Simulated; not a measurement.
# Geometry relaxation of C$_{2}$H$_{3}$SSi (charge −1)

The run: geometry relaxation of C$_{2}$H$_{3}$SSi, charge −1. Method and program: RKS PBE0-D4/def2-TZVPD.

Figures and captions count atoms from 1; the log counts them from 0 in places.

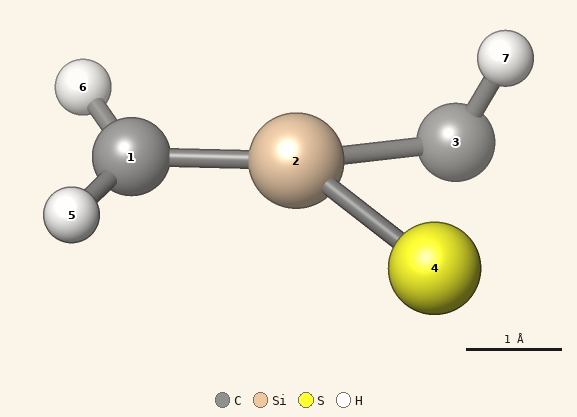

**Figure 1.** The starting structure (ball-and-stick view, seen at a tilt; atoms are numbered from 1 in the order of the input). Bond lengths as drawn: C–H 1.10 to 1.12 Å, C–Si 1.74 to 1.80 Å and S–Si 2.11 Å.

## Results in brief

- outcome: converged
- total energy: −20825.9770 eV
- mean-field energy: −20825.7982 eV
- dispersion energy: −0.1788 eV
- SCF solution under orbital rotations: stable
- largest force (length of the vector) at the end: 0.003 eV/Å
- hardware: 2 threads of Intel Xeon, 15 GiB of memory available, shared host
- wall time: 40 s (CPU time 75 s)
- peak memory: 0.48 GiB

## The input
```yaml
crystal:
  periodic: [false, false, false]
  atoms:
    - {symbol: C, position_ang: [-0.828395, 1.107027, 0.347810]}
    - {symbol: Si, position_ang: [0.270094, -0.228668, 0.181227]}
    - {symbol: C, position_ang: [1.828858, -1.022656, -0.259233]}
    - {symbol: S, position_ang: [0.121543, -2.301841, -0.193631]}
    - {symbol: H, position_ang: [-1.918757, 0.962302, 0.368961]}
    - {symbol: H, position_ang: [-0.450872, 2.120357, 0.551717]}
    - {symbol: H, position_ang: [2.422899, -1.327801, 0.636640]}
basis:
  gaussian: {orbitals: def2-TZVPD}
total_charge: -1
hamiltonian: {xc: pbe0, dispersion: d4}
relax: {f_tol: 0.005, max_steps: 200}
```

Run as:
```bash
dft run in.yaml --threads 2 --pin off --events-out ev --progress --plain --max-ram 4352MiB
```

## The program's output
```
Functional definition: PBE0
  name "PBE0"
  cite "Adamo & Barone, J. Chem. Phys. 110, 6158 (1999) doi:10.1063/1.478522"
  cite "Perdew, Burke & Ernzerhof, Phys. Rev. Lett. 77, 3865 (1996) doi:10.1103/PhysRevLett.77.3865"
  parent pbe
  parameter a = 0.25
  parameter kappa = 0.804
  parameter beta = 0.06672455060314922
  exchange = (1 - a)*pbe_x(kappa = kappa, mu = beta*pi^2/3) + a*exact_x
  correlation = pbe_c(beta = beta)
1112 factors; their error is unknown
mean field evaluation 1: about -20818.7602 eV, gradient 5.2e1 eV
mean field evaluation 2: about -20805.2587 eV, gradient 8.0e1 eV
mean field evaluation 4: about -20825.5708 eV, gradient 7.2e0 eV
mean field evaluation 8: about -20825.7144 eV, gradient 2.2e-1 eV
mean field evaluation 16: about -20825.7425 eV, gradient 4.0e-4 eV
mean field -20825.74253711 eV, -765.3319220436 hartree, gradient 2.2e-5 eV, S^2 0.000000; 0 other end points of the search recorded, 0 dependent functions left out
the calculation of the forces begins
reference -20825.74257778 eV, -765.3319235381 hartree; 23, 23 occupied and 167, 167 virtual orbitals, 1112 factors
relax step   1: F+E_penalty+E_count = -20825.91998331 eV  Δ(F+E_penalty+E_count) = +0.000e0 eV  max|allowed force component| = 8.452e-1 eV/Å  Δτ_max = 0.0000 Å  (31 SCF iters, accepted)
these checks for a lower state are left out or cut short: starts, cluster_reference, orbital_swaps, neighbouring_geometries, increment
1112 factors; their error is unknown
mean field -20825.78634185 eV, -765.3335318379 hartree, gradient 1.2e-5 eV, S^2 0.000000; 0 other end points of the search recorded, 0 dependent functions left out
the calculation of the forces begins
reference -20825.78638246 eV, -765.3335333305 hartree; 23, 23 occupied and 167, 167 virtual orbitals, 1112 factors
relax step   2: F+E_penalty+E_count = -20825.96479164 eV  Δ(F+E_penalty+E_count) = -4.481e-2 eV  max|allowed force component| = 2.643e-1 eV/Å  Δτ_max = 0.0307 Å  (36 SCF iters, accepted)
these checks for a lower state are left out or cut short: starts, cluster_reference, orbital_swaps, neighbouring_geometries, increment
1112 factors; their error is unknown
mean field evaluation 32: about -20825.7924 eV, gradient 1.1e-5 eV
mean field -20825.79238135 eV, -765.3337537855 hartree, gradient 1.1e-5 eV, S^2 0.000000; 0 other end points of the search recorded, 0 dependent functions left out
the calculation of the forces begins
reference -20825.79242184 eV, -765.3337552733 hartree; 23, 23 occupied and 167, 167 virtual orbitals, 1112 factors
relax step   3: F+E_penalty+E_count = -20825.97145530 eV  Δ(F+E_penalty+E_count) = -6.664e-3 eV  max|allowed force component| = 1.172e-1 eV/Å  Δτ_max = 0.0503 Å  (36 SCF iters, accepted)
these checks for a lower state are left out or cut short: starts, cluster_reference, orbital_swaps, neighbouring_geometries, increment
1112 factors; their error is unknown
mean field -20825.79620443 eV, -765.3338942813 hartree, gradient 9.0e-6 eV, S^2 0.000000; 0 other end points of the search recorded, 0 dependent functions left out
the calculation of the forces begins
reference -20825.79624492 eV, -765.3338957690 hartree; 23, 23 occupied and 167, 167 virtual orbitals, 1112 factors
relax step   4: F+E_penalty+E_count = -20825.97521580 eV  Δ(F+E_penalty+E_count) = -3.760e-3 eV  max|allowed force component| = 8.928e-2 eV/Å  Δτ_max = 0.0262 Å  (35 SCF iters, accepted)
these checks for a lower state are left out or cut short: starts, cluster_reference, orbital_swaps, neighbouring_geometries, increment
1112 factors; their error is unknown
mean field -20825.79711195 eV, -765.3339276318 hartree, gradient 8.2e-6 eV, S^2 0.000000; 0 other end points of the search recorded, 0 dependent functions left out
the calculation of the forces begins
reference -20825.79715241 eV, -765.3339291188 hartree; 23, 23 occupied and 167, 167 virtual orbitals, 1112 factors
relax step   5: F+E_penalty+E_count = -20825.97600941 eV  Δ(F+E_penalty+E_count) = -7.936e-4 eV  max|allowed force component| = 7.469e-2 eV/Å  Δτ_max = 0.0049 Å  (35 SCF iters, accepted)
these checks for a lower state are left out or cut short: starts, cluster_reference, orbital_swaps, neighbouring_geometries, increment
1112 factors; their error is unknown
mean field -20825.79789815 eV, -765.3339565242 hartree, gradient 8.2e-6 eV, S^2 0.000000; 0 other end points of the search recorded, 0 dependent functions left out
the calculation of the forces begins
reference -20825.79793856 eV, -765.3339580094 hartree; 23, 23 occupied and 167, 167 virtual orbitals, 1112 factors
relax step   6: F+E_penalty+E_count = -20825.97669274 eV  Δ(F+E_penalty+E_count) = -6.833e-4 eV  max|allowed force component| = 2.927e-2 eV/Å  Δτ_max = 0.0080 Å  (35 SCF iters, accepted)
these checks for a lower state are left out or cut short: starts, cluster_reference, orbital_swaps, neighbouring_geometries, increment
1112 factors; their error is unknown
mean field -20825.79700122 eV, -765.3339235626 hartree, gradient 7.9e-6 eV, S^2 0.000000; 0 other end points of the search recorded, 0 dependent functions left out
the calculation of the forces begins
reference -20825.79704164 eV, -765.3339250481 hartree; 23, 23 occupied and 167, 167 virtual orbitals, 1112 factors
relax step   7: F+E_penalty+E_count = -20825.97582123 eV  Δ(F+E_penalty+E_count) = +8.715e-4 eV  max|allowed force component| = 1.611e-1 eV/Å  Δτ_max = 0.0212 Å  (35 SCF iters, rejected (line search))
these checks for a lower state are left out or cut short: starts, cluster_reference, orbital_swaps, neighbouring_geometries, increment
1112 factors; their error is unknown
mean field evaluation 64: about -20825.7980 eV, gradient 2.7e-1 eV
mean field -20825.79811494 eV, -765.3339644912 hartree, gradient 8.1e-6 eV, S^2 0.000000; 0 other end points of the search recorded, 0 dependent functions left out
the calculation of the forces begins
reference -20825.79815534 eV, -765.3339659756 hartree; 23, 23 occupied and 167, 167 virtual orbitals, 1112 factors
relax step   8: F+E_penalty+E_count = -20825.97691593 eV  Δ(F+E_penalty+E_count) = -2.232e-4 eV  max|allowed force component| = 9.943e-3 eV/Å  Δτ_max = 0.0076 Å  (37 SCF iters, accepted)
these checks for a lower state are left out or cut short: starts, cluster_reference, orbital_swaps, neighbouring_geometries, increment
1112 factors; their error is unknown
mean field -20825.79814951 eV, -765.3339657615 hartree, gradient 8.1e-6 eV, S^2 0.000000; 0 other end points of the search recorded, 0 dependent functions left out
the calculation of the forces begins
reference -20825.79818990 eV, -765.3339672457 hartree; 23, 23 occupied and 167, 167 virtual orbitals, 1112 factors
relax step   9: F+E_penalty+E_count = -20825.97697542 eV  Δ(F+E_penalty+E_count) = -5.949e-5 eV  max|allowed force component| = 7.793e-3 eV/Å  Δτ_max = 0.0053 Å  (36 SCF iters, accepted)
these checks for a lower state are left out or cut short: starts, cluster_reference, orbital_swaps, neighbouring_geometries, increment
1112 factors; their error is unknown
mean field -20825.79817024 eV, -765.3339665233 hartree, gradient 8.1e-6 eV, S^2 0.000000; 0 other end points of the search recorded, 0 dependent functions left out
the calculation of the forces begins
reference -20825.79821062 eV, -765.3339680074 hartree; 23, 23 occupied and 167, 167 virtual orbitals, 1112 factors
relax step  10: F+E_penalty+E_count = -20825.97698835 eV  Δ(F+E_penalty+E_count) = -1.293e-5 eV  max|allowed force component| = 2.807e-3 eV/Å  Δτ_max = 0.0033 Å  (36 SCF iters, accepted)
1112 factors; their error is unknown
mean field evaluation 96: about -20825.7690 eV, gradient 2.1e-1 eV
```

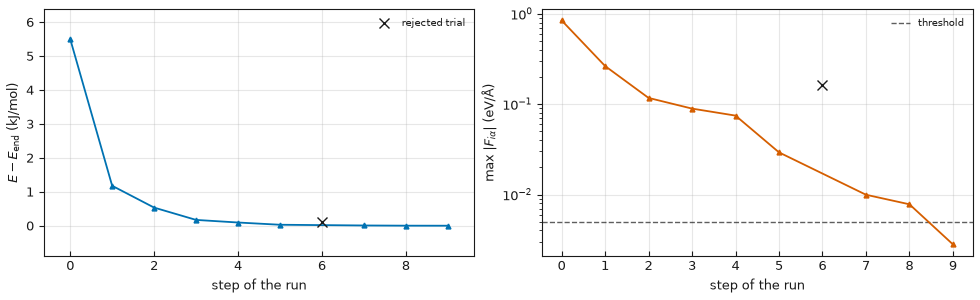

**Figure 2.** Progress of the relaxation, step by step (the first geometry is step 0 here and step 1 in the log).

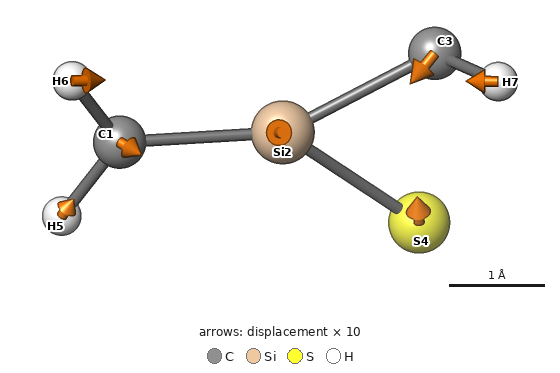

**Figure 3.** The starting structure with the displacements as orange arrows, magnified 10 times (ball-and-stick view, seen at a tilt). The two geometries are laid on each other by the best rigid fit. The largest move after the best rigid fit is that of C3, 0.043 Å. Largest moves by element: C 0.043 Å, Si 0.042 Å, H 0.039 Å, S 0.036 Å. Among the contacts that change: Si2–S4 2.112 → 2.067 Å, Si2–C3 1.804 → 1.773 Å, C1–Si2 1.737 → 1.714 Å, C3–H7 1.117 → 1.097 Å. Among the angles that change: Si2–C3–H7 112.6° → 115.1°, C1–Si2–S4 136.7° → 139.0°. The energy falls by 5.50 kJ/mol in 9 geometry steps. Largest force component: 0.85 eV/Å at the start, 0.0028 eV/Å at the end. The line search rejected the trial step at point 6 (counted from 0) and went back. (Atoms are counted from 1 in the order of the input.)

```
mean field -20825.79817024 eV, -765.3339665233 hartree, gradient 8.1e-6 eV, S^2 0.000000; 1 other end points of the search recorded, 0 dependent functions left out
the calculation of the forces begins
reference -20825.79821062 eV, -765.3339680074 hartree; 23, 23 occupied and 167, 167 virtual orbitals, 1112 factors
Total energy: -20825.97702874 eV, -765.3405394518 hartree
Atom 0 at    -0.815512     1.087936     0.369289 Å, force    -0.001642     0.000798    -0.000118 eV/Å
Atom 1 at     0.246708    -0.239255     0.147440 Å, force    -0.001248     0.002416    -0.001108 eV/Å
Atom 2 at     1.792840    -1.017251    -0.236380 Å, force     0.001465    -0.001237     0.002046 eV/Å
Atom 3 at     0.147104    -2.276171    -0.190689 Å, force     0.000724    -0.000211     0.000148 eV/Å
Atom 4 at    -1.892746     0.967869     0.369843 Å, force     0.002807    -0.000586     0.000735 eV/Å
Atom 5 at    -0.432174     2.087949     0.541420 Å, force    -0.000711    -0.000865    -0.000162 eV/Å
Atom 6 at     2.399150    -1.302358     0.632567 Å, force    -0.001395    -0.000316    -0.001541 eV/Å
Dipole moment:    -0.225564     0.100095     0.278763 e Å
```

## Trajectory as extended XYZ (Å, eV, eV/Å), 10 frames, from step=1 to step=10
```
7
Properties=species:S:1:pos:R:3:forces:R:3 step=1 energy=-20825.91998
C    -0.8284    1.1070    0.3478    0.1359  -0.0878   0.0798
Si    0.2701   -0.2287    0.1812   -0.1665  -0.4336  -0.2430
C     1.8289   -1.0227   -0.2592   -0.2876  -0.0467   0.5279
S     0.1215   -2.3018   -0.1936    0.2727   0.8452   0.1427
H    -1.9188    0.9623    0.3690    0.5526   0.0656  -0.0049
H    -0.4509    2.1204    0.5517   -0.1977  -0.4739  -0.1022
H     2.4229   -1.3278    0.6366   -0.3094   0.1311  -0.4003
7
Properties=species:S:1:pos:R:3:forces:R:3 step=2 energy=-20825.96479
C    -0.8204    1.0956    0.3527    0.1623  -0.1072   0.0356
Si    0.2636   -0.2335    0.1692   -0.0584  -0.0794  -0.1224
C     1.8227   -1.0100   -0.2562   -0.2361  -0.0554   0.2643
S     0.1309   -2.2744   -0.1876    0.1143   0.2530   0.0107
H    -1.8989    0.9550    0.3760    0.1426   0.0212  -0.0016
H    -0.4451    2.1002    0.5418   -0.0667  -0.1272  -0.0312
H     2.3924   -1.3242    0.6377   -0.0579   0.0950  -0.1553
7
Properties=species:S:1:pos:R:3:forces:R:3 step=3 energy=-20825.97145
C    -0.8090    1.0844    0.3619    0.0222  -0.0418   0.0185
Si    0.2493   -0.2482    0.1576    0.0332   0.1160  -0.1108
C     1.8016   -1.0198   -0.2525   -0.1026   0.0736   0.0664
S     0.1253   -2.2734   -0.1907    0.0999  -0.0957   0.0246
H    -1.8842    0.9600    0.3654   -0.0611   0.0089   0.0200
H    -0.4266    2.0799    0.5503    0.0116   0.0562  -0.0016
H     2.3890   -1.2742    0.6416   -0.0031  -0.1172  -0.0171
7
Properties=species:S:1:pos:R:3:forces:R:3 step=4 energy=-20825.97522
C    -0.8110    1.0869    0.3619   -0.0144  -0.0165   0.0177
Si    0.2501   -0.2411    0.1492    0.0417   0.0529  -0.0385
C     1.8032   -1.0119   -0.2489   -0.0373  -0.0314   0.0893
S     0.1419   -2.2708   -0.1909    0.0065  -0.0697  -0.0241
H    -1.8863    0.9579    0.3800   -0.0328   0.0117   0.0014
H    -0.4315    2.0861    0.5389    0.0106   0.0390   0.0011
H     2.3791   -1.2984    0.6432    0.0257   0.0140  -0.0469
7
Properties=species:S:1:pos:R:3:forces:R:3 step=5 energy=-20825.97601
C    -0.8118    1.0875    0.3658   -0.0190  -0.0144   0.0086
Si    0.2493   -0.2407    0.1479    0.0270   0.0147  -0.0344
C     1.8011   -1.0139   -0.2468   -0.0338  -0.0224   0.0747
S     0.1448   -2.2745   -0.1924    0.0035  -0.0081  -0.0108
H    -1.8882    0.9606    0.3790   -0.0033   0.0116   0.0018
H    -0.4317    2.0884    0.5377    0.0034   0.0078  -0.0002
H     2.3818   -1.2986    0.6423    0.0221   0.0108  -0.0397
7
Properties=species:S:1:pos:R:3:forces:R:3 step=6 energy=-20825.97669
C    -0.8130    1.0878    0.3699   -0.0230  -0.0087  -0.0022
Si    0.2471   -0.2405    0.1434    0.0171  -0.0074  -0.0125
C     1.7966   -1.0178   -0.2415   -0.0191   0.0024   0.0293
S     0.1486   -2.2780   -0.1944   -0.0059   0.0236   0.0027
H    -1.8903    0.9651    0.3783    0.0136   0.0064  -0.0011
H    -0.4313    2.0896    0.5370    0.0021  -0.0140  -0.0002
H     2.3877   -1.2975    0.6407    0.0151  -0.0023  -0.0159
7
Properties=species:S:1:pos:R:3:forces:R:3 step=7 energy=-20825.97582 accepted=F
C    -0.8145    1.0868    0.3699    0.0844  -0.0825  -0.0208
Si    0.2491   -0.2413    0.1389   -0.1611   0.1303   0.0559
C     1.7935   -1.0157   -0.2427    0.0476  -0.0655  -0.0124
S     0.1461   -2.2800   -0.1779    0.0094   0.0003  -0.0323
H    -1.8907    0.9721    0.3583   -0.0511  -0.0260   0.0097
H    -0.4322    2.0833    0.5565    0.0290   0.0417  -0.0123
H     2.3941   -1.2965    0.6305    0.0418   0.0017   0.0121
7
Properties=species:S:1:pos:R:3:forces:R:3 step=8 energy=-20825.97692
C    -0.8143    1.0874    0.3708   -0.0044  -0.0053  -0.0058
Si    0.2469   -0.2398    0.1425   -0.0026   0.0038   0.0069
C     1.7943   -1.0184   -0.2389   -0.0060   0.0004   0.0066
S     0.1478   -2.2776   -0.1911   -0.0013   0.0099  -0.0018
H    -1.8916    0.9677    0.3727    0.0018  -0.0027   0.0002
H    -0.4317    2.0880    0.5410    0.0050  -0.0032  -0.0016
H     2.3939   -1.2987    0.6365    0.0077  -0.0029  -0.0044
7
Properties=species:S:1:pos:R:3:forces:R:3 step=9 energy=-20825.97698
C    -0.8151    1.0881    0.3692    0.0044  -0.0016  -0.0014
Si    0.2477   -0.2383    0.1445   -0.0062   0.0013   0.0078
C     1.7937   -1.0181   -0.2366   -0.0012  -0.0009  -0.0030
S     0.1466   -2.2755   -0.1912    0.0021   0.0002  -0.0012
H    -1.8920    0.9661    0.3726   -0.0008   0.0006  -0.0020
H    -0.4329    2.0886    0.5405   -0.0002   0.0002  -0.0002
H     2.3973   -1.3022    0.6345    0.0018   0.0002   0.0000
7
Properties=species:S:1:pos:R:3:forces:R:3 step=10 energy=-20825.97699
C    -0.8155    1.0879    0.3693   -0.0016   0.0008  -0.0001
Si    0.2467   -0.2393    0.1474   -0.0012   0.0024  -0.0011
C     1.7928   -1.0173   -0.2364    0.0015  -0.0012   0.0020
S     0.1471   -2.2762   -0.1907    0.0007  -0.0002   0.0001
H    -1.8927    0.9679    0.3698    0.0028  -0.0006   0.0007
H    -0.4322    2.0879    0.5414   -0.0007  -0.0009  -0.0002
H     2.3992   -1.3024    0.6326   -0.0014  -0.0003  -0.0015
```

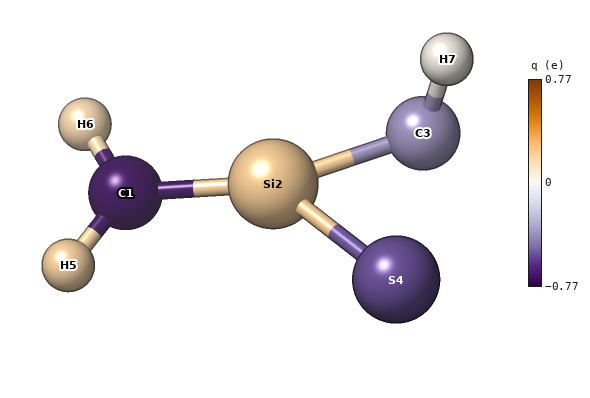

**Figure 4.** Mulliken charges, as the colour of each atom (ball-and-stick view, seen at a tilt; atoms are numbered from 1 in the order of the input). By element: C −0.73 to −0.39, Si +0.22, S −0.52 and H +0.04 to +0.20 e.
